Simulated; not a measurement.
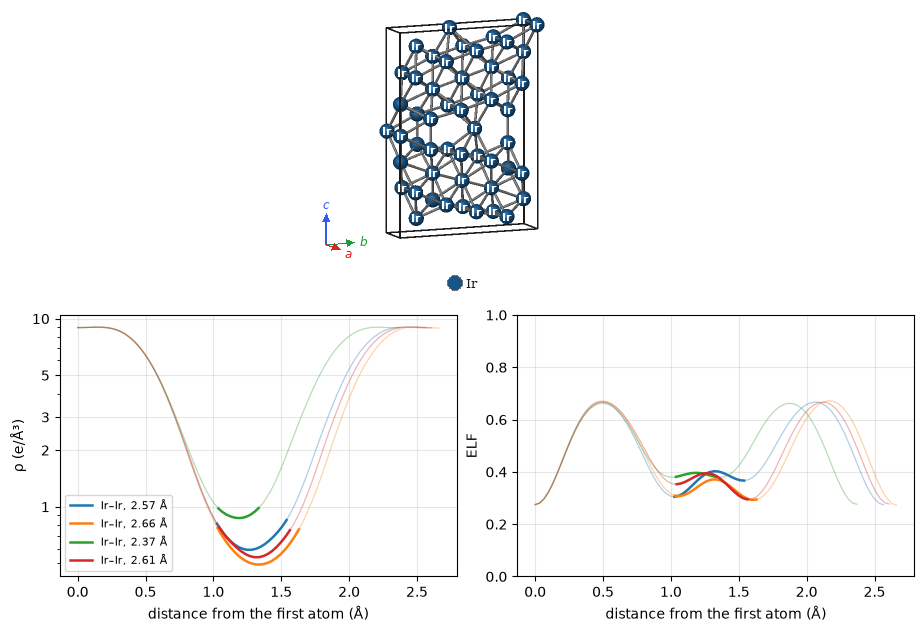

The picture shows: Ir (interface cell). Valence electron density and ELF along straight lines between neighbouring atoms. Thin, pale parts lie inside the atomic spheres. The structure is drawn too.

Computed without spin polarisation.

Method: DFT PBEsol, scalar-relativistic, plane waves, PAW.

In a PAW calculation such maps are meaningful between the atoms, not at the nuclei.

### Compare the contacts.

Ir–Ir (2.57 Å): ρ is about 0.59 e/Å³ halfway; the ELF is about 0.40 at the midpoint.
Ir–Ir (2.66 Å): ρ is about 0.49 e/Å³ halfway; the ELF is about 0.35 at the midpoint.
Ir–Ir (2.37 Å): ρ at the midpoint is about 0.87 e/Å³; the ELF is about 0.40 at the midpoint.
Ir–Ir (2.61 Å): the density is about 0.54 e/Å³ at the midpoint; the ELF is about 0.40 at the midpoint.

Time and hardware: the PBEsol cell relaxation behind this (34 atoms in its input) took 18 min of wall time on 4 threads of Intel Xeon 6975P-C (Granite Rapids), with a peak memory of 6.7 GiB. The host was shared, and the program was a development build.
